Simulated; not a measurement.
# LaBr3: single points with varied inputs

Aim: run LaBr3 under a spread of inputs, and see what each costs and gives.

Method: the settings change from run to run; program: unnamed code, Gaussian basis.

## 1. The geometry

An earlier PBE0-D4/def2-SVP relaxation fixed the geometry. La takes a core potential in def2 sets; no spin-orbit term is included.

4 atoms, charge 0, spin multiplicity 1.

Atoms are counted from 1 here; the program's logs count them from 0.

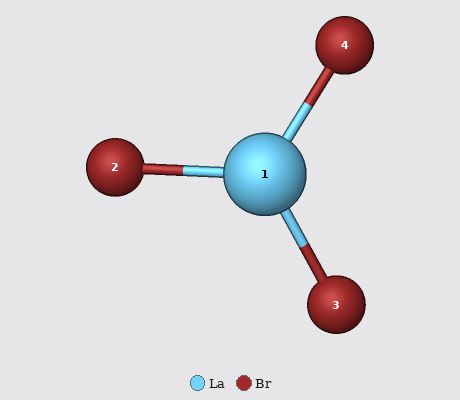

The structure; lanthanum blue, bromine red; atoms are numbered from 1 in the order of the file.

## 2. BLYP/def2-SVPD

Set apart from the defaults: D4 dispersion.

in.yaml reads:

```yaml
crystal:
  periodic: [false, false, false]
  atoms:
    - {symbol: La, position_ang: [-0.004057, -0.000972, 0.312046]}
    - {symbol: Br, position_ang: [2.723955, -0.025477, -0.068636]}
    - {symbol: Br, position_ang: [-1.337698, 2.371234, -0.114054]}
    - {symbol: Br, position_ang: [-1.382200, -2.344775, -0.129357]}
basis:
  gaussian: {orbitals: def2-SVPD}
hamiltonian: {xc: {name: BLYP}, dispersion: d4}
scf: {omitted_lower_state_checks: [starts]}
output: {forces: true}
```

Started as:

```sh
> dft run in.yaml --threads 4 --pin off --events-out ev --progress --plain --max-ram 3916MiB
```

The program printed:

```text
Functional definition: BLYP
  name "BLYP"
  cite "Becke, Phys. Rev. A 38, 3098 (1988) doi:10.1103/PhysRevA.38.3098"
  cite "Lee, Yang & Parr, Phys. Rev. B 37, 785 (1988) doi:10.1103/PhysRevB.37.785"
  parameter beta = 0.0042
  parameter a = 0.04918
  parameter b = 0.132
  parameter c = 0.2533
  parameter d = 0.349
  exchange = b88_x(beta = beta)
  correlation = lyp_c(a = a, b = b, c = c, d = d)
these checks for a lower state are left out or cut short: starts
1562 factors; their error is unknown
mean field evaluation 1: about -210979.8825 eV, gradient 2.3e1 eV
mean field evaluation 2: about -210976.7196 eV, gradient 3.9e1 eV
mean field evaluation 4: about -210981.5918 eV, gradient 4.0e0 eV
mean field evaluation 8: about -210981.6489 eV, gradient 3.0e-2 eV
mean field evaluation 16: about -210981.5687 eV, gradient 1.5e-5 eV
mean field -210981.56866447 eV, -7753.4296399758 hartree, gradient 1.5e-5 eV, S^2 0.000000; 0 other end points of the search recorded, 0 dependent functions left out
the calculation of the forces begins
reference -210981.56901323 eV, -7753.4296527923 hartree; 58, 58 occupied and 100, 100 virtual orbitals, 1562 factors
Total energy: -210981.81939704 eV, -7753.4388542277 hartree
Atom 0 at    -0.004057    -0.000972     0.312046 Å, force    -0.003247    -0.000798     0.255385 eV/Å
Atom 1 at     2.723955    -0.025477    -0.068636 Å, force     0.439215    -0.003887    -0.079427 eV/Å
Atom 2 at    -1.337698     2.371234    -0.114054 Å, force    -0.214403     0.381833    -0.086747 eV/Å
Atom 3 at    -1.382200    -2.344775    -0.129357 Å, force    -0.221565    -0.377149    -0.089210 eV/Å
Dipole moment:    -0.007074    -0.001696     0.543127 e Å
Checks for a lower state left out: starts
```

Wall time 3.9 s (4 threads of Arm Neoverse V1, shared host).

Largest force 0.446 eV/Å, dipole 2.61 D.

## 3. RPA/def2-mTZVPP

Options: charge +1, multiplicity 2, relativity set to scalar, correlated electrons set to all, the search for lower states set to off.

in.yaml, as its differences from that of step 2:

```diff
@@ -8,5 +8,7 @@
 basis:
-  gaussian: {orbitals: def2-SVPD}
-hamiltonian: {xc: {name: BLYP}, dispersion: d4}
-scf: {omitted_lower_state_checks: [starts]}
-output: {forces: true}
+  gaussian: {orbitals: def2-mTZVPP}
+total_charge: 1
+magnetization: {spin_polarized: true, initial_magnetization: 1}
+hamiltonian: {xc: {name: HF}, pseudopotentials: {relativity: scalar}}
+correlation: {method: rpa, electrons: all}
+scf: {lower_state_search: off}
```

The command is unchanged.

The program printed:

```text
Functional definition: HF
  name "HF"
  cite "Fock, Z. Phys. 61, 126 (1930) doi:10.1007/BF01340294"
  parent pbe
  exchange = exact_x
  correlation = 0
these checks for a lower state are left out or cut short: stability, starts, cluster_reference, orbital_swaps, neighbouring_geometries, increment
1344 factors; integrals over basis functions are off by at most 2.0e-4 eV
mean field evaluation 1: about -212859.3122 eV, gradient 1.8e1 eV
mean field evaluation 2: about -212859.3254 eV, gradient 1.8e1 eV
mean field evaluation 4: about -212861.6573 eV, gradient 1.8e0 eV
mean field evaluation 8: about -212861.8677 eV, gradient 6.8e-1 eV
mean field evaluation 16: about -212862.4612 eV, gradient 1.9e-1 eV
mean field -212862.46543862 eV, -7822.5513215079 hartree, gradient 2.9e-6 eV, S^2 0.756881; 0 other end points of the search recorded, 0 dependent functions left out
reference -212862.46543862 eV, -7822.5513215079 hartree; 58, 57 occupied and 83, 84 virtual orbitals, 1344 factors
Total energy: -212890.89616447 eV, -7823.5961314122 hartree
Relativity: scalar
Checks for a lower state left out: stability, starts, cluster_reference, orbital_swaps, neighbouring_geometries, increment
```

Run time: 8.5 s. Hardware: 4 threads of Arm Neoverse V1, shared host; peak memory 0.63 GiB.

⟨S²⟩ 0.757.

## 4. RPBE/def2-mTZVPP

Set apart from the defaults: finite nuclei, D3(BJ) with three-body dispersion.

in.yaml reads:

```yaml
crystal:
  periodic: [false, false, false]
  atoms:
    - {symbol: La, position_ang: [-0.004057, -0.000972, 0.312046]}
    - {symbol: Br, position_ang: [2.723955, -0.025477, -0.068636]}
    - {symbol: Br, position_ang: [-1.337698, 2.371234, -0.114054]}
    - {symbol: Br, position_ang: [-1.382200, -2.344775, -0.129357]}
basis:
  gaussian: {orbitals: def2-mTZVPP, nuclear_model: gaussian}
hamiltonian: {xc: {name: RPBE}, dispersion: d3bjatm}
scf: {omitted_lower_state_checks: [starts]}
output: {forces: true}
```

Same command.

The program printed (excerpt; [...] marks lines left out):

```text
Functional definition: RPBE
  name "RPBE"
  cite "Hammer, Hansen & Nørskov, Phys. Rev. B 59, 7413 (1999) doi:10.1103/PhysRevB.59.7413"
  cite "Perdew, Burke & Ernzerhof, Phys. Rev. Lett. 77, 3865 (1996) doi:10.1103/PhysRevLett.77.3865"
[...]
1403 factors; their error is unknown
[...]
mean field -210992.52699429 eV, -7753.8323511686 hartree, gradient 3.8e-5 eV, S^2 0.000000; 0 other end points of the search recorded, 0 dependent functions left out
[...]
reference -210992.52704060 eV, -7753.8323528704 hartree; 58, 58 occupied and 83, 83 virtual orbitals, 1403 factors
Total energy: -210994.27388902 eV, -7753.8965483661 hartree
Atom 0 at    -0.004057    -0.000972     0.312046 Å, force    -0.000574    -0.000155     0.049551 eV/Å
Atom 1 at     2.723955    -0.025477    -0.068636 Å, force    -0.000545     0.000059    -0.016520 eV/Å
Atom 2 at    -1.337698     2.371234    -0.114054 Å, force     0.000554    -0.000577    -0.016518 eV/Å
Atom 3 at    -1.382200    -2.344775    -0.129357 Å, force     0.000566     0.000673    -0.016514 eV/Å
Dipole moment:    -0.007307    -0.001751     0.560887 e Å
Checks for a lower state left out: starts
```

Run time: 2.2 s. Hardware: 4 threads of Arm Neoverse V1, shared host.

Largest force 0.050 eV/Å, dipole 2.69 D.

## 5. SPW92/def2-TZVPP

Options: multiplicity 3, restricted open-shell orbitals, coordinates scaled by 1.25, the search for lower states set to off.

in.yaml reads:

```yaml
crystal:
  periodic: [false, false, false]
  atoms:
    - {symbol: La, position_ang: [-0.005071, -0.001215, 0.390058]}
    - {symbol: Br, position_ang: [3.404943, -0.031847, -0.085795]}
    - {symbol: Br, position_ang: [-1.672122, 2.964043, -0.142567]}
    - {symbol: Br, position_ang: [-1.727750, -2.930969, -0.161696]}
basis:
  gaussian: {orbitals: def2-TZVPP}
magnetization: {spin_polarized: false, initial_magnetization: 2}
hamiltonian: {xc: {name: SPW92}}
scf: {lower_state_search: off}
```

Launched as before.

The program printed (excerpt; [...] marks lines left out):

```text
Functional definition: SPW92
  name "SPW92"
  cite "Dirac, Proc. Camb. Phil. Soc. 26, 376 (1930) doi:10.1017/S0305004100016108"
  cite "Slater, Phys. Rev. 81, 385 (1951) doi:10.1103/PhysRev.81.385"
  cite "Perdew & Wang, Phys. Rev. B 45, 13244 (1992) doi:10.1103/PhysRevB.45.13244"
[...]
1433 factors; their error is unknown
[...]
mean field -210707.34654508 eV, -7743.3521629626 hartree, gradient 3.8e-6 eV, S^2 2.000000; 0 other end points of the search recorded, 0 dependent functions left out
reference -210707.34659187 eV, -7743.3521646820 hartree; 59, 57 occupied and 141, 143 virtual orbitals, 1433 factors
Total energy: -210707.34659187 eV, -7743.3521646820 hartree
Checks for a lower state left out: stability, starts, cluster_reference, orbital_swaps, neighbouring_geometries, increment
```

It took 2.6 s on 4 threads of Arm Neoverse V1, shared host.

## 6. All runs side by side

```tsv
level	charge	multiplicity	geometry	functions	energy (eV)	time
BLYP/def2-SVPD	0	1	relaxed	158	-210981.819	3.9 s
RPA/def2-mTZVPP	1	2	relaxed	141	-212890.896	8.5 s
RPBE/def2-mTZVPP	0	1	relaxed	141	-210994.274	2.2 s
SPW92/def2-TZVPP	0	3	scaled	200	-210707.347	2.6 s
```

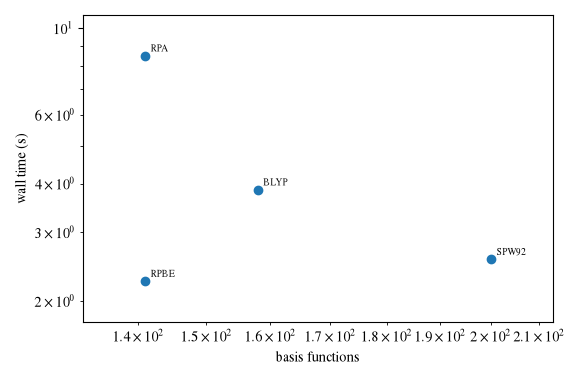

Wall time against the number of basis functions (shared host).

## 7. What came out

| quantity | value |
| --- | --- |
| runs | 4 |
| quickest | RPBE/def2-mTZVPP, 2.2 s |
| slowest | RPA/def2-mTZVPP, 8.5 s |
| spread of total energies, same state and geometry | 12.5 eV |
| dipole, same state and geometry | 2.61 to 2.69 D |

Run time spans a factor of 4, from RPBE/def2-mTZVPP to RPA/def2-mTZVPP. The jobs differ in tasks and options as well as level. Total energies at one charge and spin differ by 12 eV between levels, so only differences within one level mean anything. At the PBE0-D4/def2-SVP geometry and in the same state, runs without warnings or point charges leave forces up to 0.45 eV/Å (BLYP/def2-SVPD).
